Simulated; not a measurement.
# ε₂ of GaAs: r²SCAN, PBEsol and LDA compared

GaAs (space group F4̄3m, No. 216), a = 5.654 Å. The same cell was run with r²SCAN, PBEsol and LDA on 10 × 10 × 10 k-points with the bands interpolated in between, from independent transitions between the bands. The plot shows ε₂.

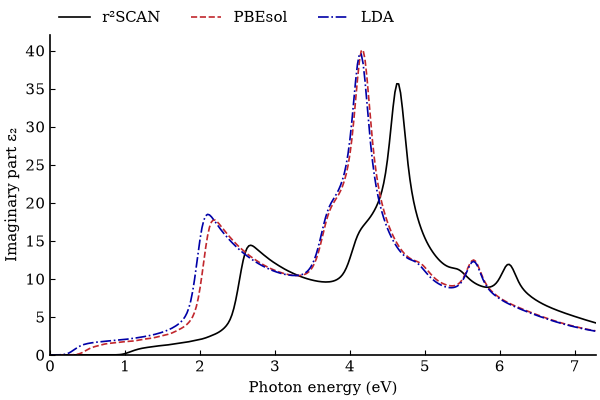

| functional | smallest vertical gap (eV) | ε∞ | one peak of ε₂ (eV) |
| --- | --- | --- | --- |
| r²SCAN | 1.02 | 11.55 | 4.6 |
| PBEsol | 0.44 | 14.82 | 4.2 |
| LDA | 0.29 | 15.85 | 4.1 |

r²SCAN opens the widest vertical gap, 1.02 eV, 0.73 eV more than LDA, and has the lowest ε∞. The attraction between electron and hole is left out; it would move strength to lower energies. Local fields are left out. All of these functionals as a rule give too small a gap.

Unless a measurement is named, the values are calculated.

Measured cost of the runs behind these results (SCF, optical response and bands, GaAs, 2 atoms, k-mesh 7×7×7, dense mesh 10×10×10), all on 4 threads of Intel Xeon Platinum 8375C at 2.90GHz (Ice Lake), shared host:

| level | cutoff | wall time |
| --- | --- | --- |
| PBEsol | 420 eV | 7 s |
| LDA | 420 eV | 12 s |
| r2SCAN | 500 eV | 11 s |
